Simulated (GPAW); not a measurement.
**BeSe (F-43m): refractive index against wavelength**

The refractive index of BeSe (F-43m) below the direct gap (4.70 eV on the mesh) is read from one computed spectrum, n = √(Re ε).

Cell: a, b, c = 3.585, 3.585, 3.585 Å (primitive vectors), 2 atoms.

Method: GPAW 26.7.0, PBE, RPA, k-mesh 12×12×12, local fields up to 50 eV, Lorentzian half width 0.15 eV.

Launch of the response step: `OMP_NUM_THREADS=1 python df.py`. The run took 45 s, its band step included, on 1 thread of Arm Neoverse V1 (shared host).

| wavelength (nm) | photon energy E (eV) | n |
| --- | --- | --- |
| 1064 | 1.165 | 2.4103 |
| 850 | 1.459 | 2.4274 |
| 700 | 1.771 | 2.4508 |
| 633 | 1.959 | 2.4676 |
| 532 | 2.331 | 2.5081 |
| 450 | 2.755 | 2.5684 |
| 405 | 3.061 | ? |

In the single-oscillator model n² − 1 = E₀E_d/(E₀² − E²), so 1/(n² − 1) = E₀/E_d − E²/(E₀E_d) is linear in E².

Working, on the rows shown:

| x = E² (eV²) | y = 1/(n² − 1) |
| --- | --- |
| 1.35784 | 0.20792 |
| 2.12762 | 0.204404 |
| 3.13716 | 0.199744 |
| 3.83641 | 0.1965 |
| 5.43137 | 0.189016 |
| 7.59115 | 0.178677 |

Means: x̄ = 3.9136, ȳ = 0.19604. Σ(x − x̄)(y − ȳ) = -0.1227, Σ(x − x̄)² = 26.16. Slope = -0.1227 / 26.16 = -0.004692; intercept = ȳ − slope · x̄ = 0.2144. Turned back into n, the line misses the rows shown by at most 0.00069.

Predict the last column of the withheld row from the fit.

At x = 9.3718 the line gives y = 0.17044, that is 2.6206. The run gave 2.6237, so the extrapolation is off by 0.0031, 1.5 % of the range in the table.

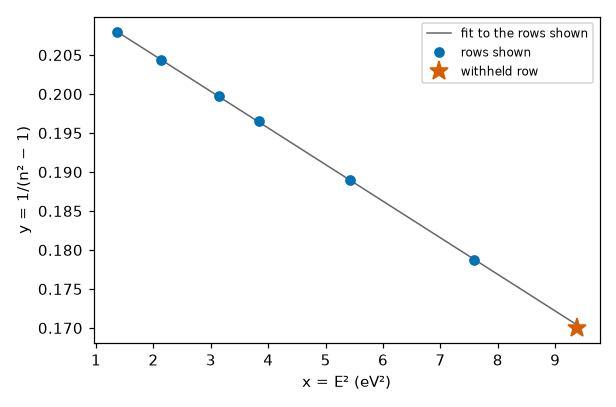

Refitted with all rows, the slope is -0.004735 and the intercept 0.21454. These give E₀ = √(intercept/−slope) = 6.73 eV and E_d = E₀/intercept = 31.4 eV; E₀ is 1.4 times the direct gap. The electronic limit at long wavelengths, without lattice vibrations, is n = √(1 + 1/intercept) = 2.379. The cell comes from an older database entry, whose edges can be off by a per cent or so. Excitons are left out; PBE gaps are as a rule too small. The values come from a sum over the points of one k-mesh and carry its error, which grows as the direct gap shrinks. The local-field cutoff holds few shells of reciprocal vectors for this small cell, so ε∞ can read a few per cent high. Spin-orbit coupling is left out.
